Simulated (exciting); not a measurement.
Os

Input file:

```
<input>
  <title>Os</title>
  <structure speciespath="./" tshift="false">
    <crystal scale="5.1667001973">
      <basevect>0.000000000000 1.000000000008 0.000000000000</basevect>
      <basevect>-0.866025403796 -0.500000000004 0.000000000000</basevect>
      <basevect>0.000000000000 0.000000000000 1.579934896322</basevect>
    </crystal>
    <species speciesfile="Os.xml" rmt="2.3">
      <atom coord="0.666666666700 0.333333333300 0.750000000000" bfcmt="0 0 -8"/>
      <atom coord="0.333333333300 0.666666666700 0.250000000000" bfcmt="0 0 8"/>
    </species>
  </structure>
  <groundstate do="fromscratch" ngridk="11 11 6" rgkmax="8" gmaxvr="14" lmaxapw="10" lmaxmat="10" lmaxvr="8" xctype="GGA_PBE_SOL" stype="Fermi Dirac" swidth="0.00367493" nempty="28" ValenceRelativity="iora*" epsengy="1e-05" epspot="1e-05" maxscl="90" outputlevel="high">
    <spin reducebf="0.5"/>
  </groundstate>
  <properties>
    <bandstructure>
      <plot1d>
        <path steps="80">
          <point coord="0 0 0" label="G"/>
          <point coord="0.5 0 0" label="M"/>
          <point coord="0.3333333333 0.3333333333 0" label="K"/>
          <point coord="0 0 0" label="G"/>
          <point coord="0 0 0.5" label="A"/>
          <point coord="0.5 0 0.5" label="L"/>
          <point coord="0.3333333333 0.3333333333 0.5" label="H"/>
          <point coord="0 0 0.5" label="A" breakafter="true"/>
          <point coord="0.5 0 0.5" label="L"/>
          <point coord="0.5 0 0" label="M" breakafter="true"/>
          <point coord="0.3333333333 0.3333333333 0" label="K"/>
          <point coord="0.3333333333 0.3333333333 0.5" label="H"/>
        </path>
      </plot1d>
    </bandstructure>
    <chargedensityplot>
      <plot3d>
        <box grid="14 14 22">
          <origin coord="0 0 0"/>
          <point coord="1 0 0"/>
          <point coord="0 1 0"/>
          <point coord="0 0 1"/>
        </box>
      </plot3d>
    </chargedensityplot>
    <elfplot>
      <plot3d>
        <box grid="14 14 22">
          <origin coord="0 0 0"/>
          <point coord="1 0 0"/>
          <point coord="0 1 0"/>
          <point coord="0 0 1"/>
        </box>
      </plot3d>
    </elfplot>
    <exccplot>
      <plot3d>
        <box grid="14 14 22">
          <origin coord="0 0 0"/>
          <point coord="1 0 0"/>
          <point coord="0 1 0"/>
          <point coord="0 0 1"/>
        </box>
      </plot3d>
    </exccplot>
    <TSvdW/>
  </properties>
</input>
```

Launched as:

```sh
OMP_NUM_THREADS=1 exciting_smp
```

Below, planes, directions and counts refer to the conventional cell (a = 2.73 Å, b = 2.73 Å, c = 4.32 Å, α = 90.00°, β = 90.00°, γ = 120.00°).

Space group P6₃/mmc; spin-polarised.

All numbers below come from exciting sodium, exciting Kohn-Sham DFT of a periodic cell, PBEsol with TS, all-electron LAPW+lo, shipped species files.

Question: What will maps of the electron density and electron localisation function show?

Answer: Os–Os (2.68 Å): ρ at the midpoint is about 0.51 e/Å³; the ELF is about 0.40 at the midpoint.

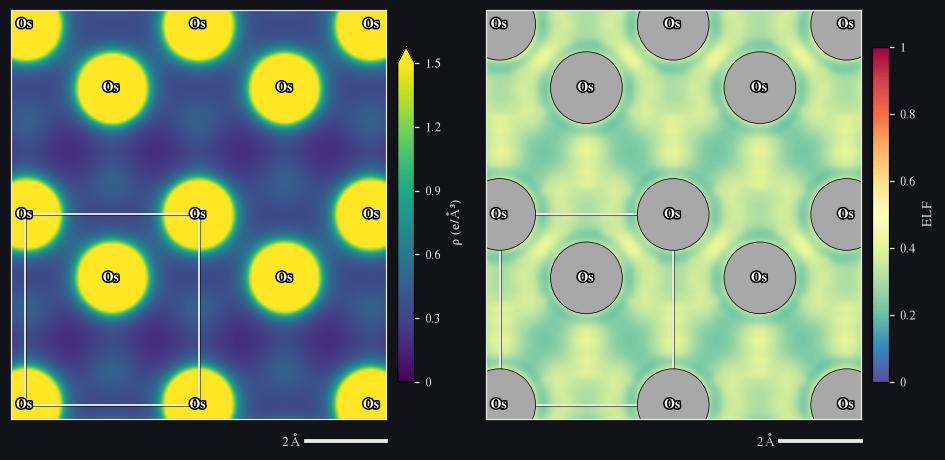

Computed electron density and electron localisation function on the (110) plane of the conventional cell, in this order. Grey discs cover the atomic cores in the ELF map. 

Time and hardware: the exciting run behind this (2 atoms in its input) took 11 min of wall time on one thread of Arm Neoverse V1. The host was shared with other jobs.
